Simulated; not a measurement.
# SrCl₂: Seebeck coefficient of holes by LDA and r²SCAN

SrCl₂ in the cubic space group Fm3̄m, with a = 6.800 Å. The same cell, computed in the unnamed code with LDA and r²SCAN; rigid bands, constant relaxation time.

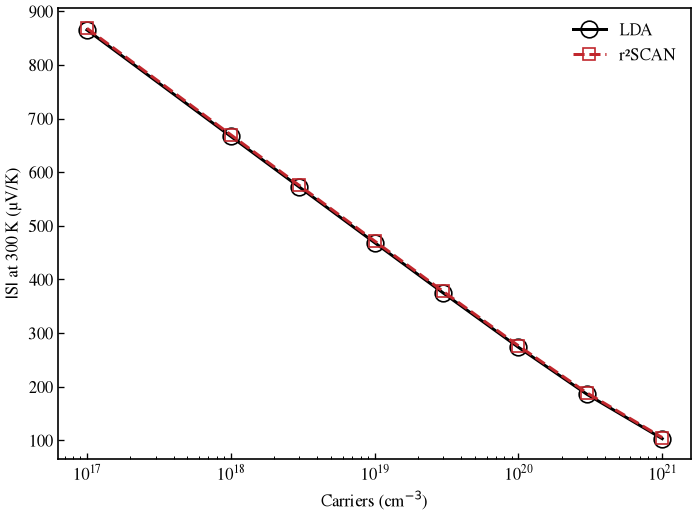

| functional | gap (eV) | |S| at 10²⁰ cm⁻³ (µV/K) |
| --- | --- | --- |
| LDA | 5.10 | 274 |
| r²SCAN | 5.93 | 276 |

The gap ranges from 5.10 to 5.93 eV, but |S| of holes at 10²⁰ cm⁻³ differs by only 3 µV/K: with one kind of carrier S depends on the shape of its own band edge, not on the gap. A crystal with so wide a gap can hardly be doped like this; the curves show what its bands alone would give.

Measured cost of this study's runs, whether or not they are used above (unnamed code, SrCl2, 3 atoms), all on 2 threads of Arm Neoverse N1, shared host:

| run | level | k-mesh | cutoff | dense mesh | runs | wall time |
| --- | --- | --- | --- | --- | --- | --- |
| SCF | LDA | 4×4×4 | 420 eV | – | 1 | 0.92 s |
| cell relaxation | LDA | 6×6×6 | 420 eV | – | 3 | 4.1 to 4.8 s each |
| SCF, dense-mesh levels and bands, from a saved state | LDA | 6×6×6 | 420 eV | 14×14×14 | 1 | 8 s |
| SCF and states at listed k-points, from a saved state | LDA | 6×6×6 | 420 eV | – | 1 | 9.9 s |
| SCF | r2SCAN | 6×6×6 | 500 eV | – | 2 | 2.6 to 4.2 s each |
| SCF, dense-mesh levels and bands, from a saved state | r2SCAN | 6×6×6 | 500 eV | 14×14×14 | 1 | 15 s |
| SCF and states at listed k-points, from a saved state | r2SCAN | 6×6×6 | 500 eV | – | 1 | 19 s |
